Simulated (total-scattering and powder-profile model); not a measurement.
# EuBrO: one structure, two pair distribution functions

EuBrO, tetragonal, space group P4/nmm (No. 129), with a = 3.924 Å and c = 8.015 Å. Both functions were computed from this structure, cut at Q = 20 Å⁻¹.

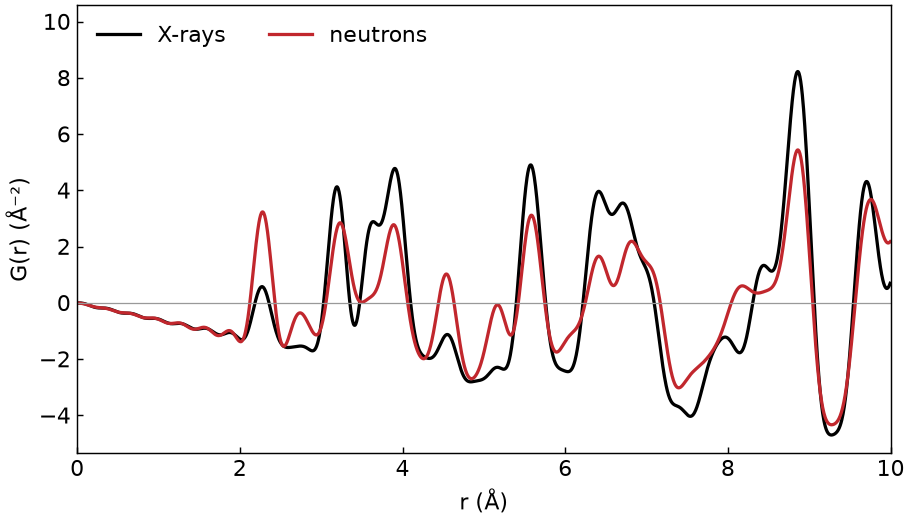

Every pair of atoms contributes at the same distance to both curves, but not with the same weight, since it counts by the product of what both atoms scatter. Eu–Eu pairs, nearest at 3.62 Å, have a weight of 3.18 with X-rays and 1.19 with neutrons (1 would be a pair of average scatterers). X-rays weigh atoms by their electrons (Eu 63, Br 35 and O 8), neutrons by nuclear scattering lengths (Eu 7.2 fm, Br 6.8 fm and O 5.8 fm).
